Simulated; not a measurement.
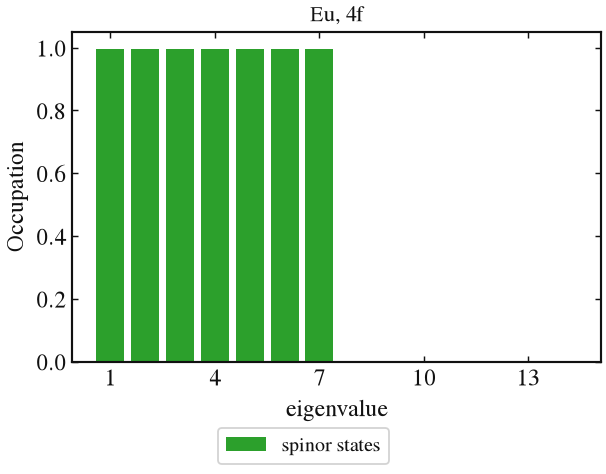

Eigenvalues of the local occupation matrix of the f shell (Löwdin-orthogonalised atomic projectors).

System: Eu₃Mg, space group Fm-3m (No. 225), 4 atoms in the cell, Eu3Mg type.

```
Eu Mg
1.0
     0.00000    4.20534    4.20534
     4.20534    0.00000    4.20534
     4.20534    4.20534    0.00000
Eu Mg
3 1
Direct
  0.25000 0.25000 0.25000
  0.50000 0.50000 0.50000
  0.75000 0.75000 0.75000
  0.00000 0.00000 0.00000
```

Method: DFT LDA+U, spin-orbit coupling, plane waves, PAW, Ueff = 6 eV on Eu f, 6×6×6 k mesh, Gaussian smearing of 0.05 eV.

Q: What configuration do these occupations show?

A: Counting eigenvalues over 0.6 as filled, Eu has 7 filled f states (f⁷); the eigenvalues sum to 7.0.

The run is magnetic, with a net spin moment of 22.5 μB a cell, so time reversal doesn't pair the spinor levels. Open shells can settle in several states, and this one need not be the lowest.

Run time: the LDA+U single point with spin-orbit coupling behind this (4 atoms in its input) took 1.9 min (wall time) on 4 threads of Intel Xeon Platinum 8488C (Sapphire Rapids), with a peak memory of 2.7 GiB. The host was shared, and the program was a development build.
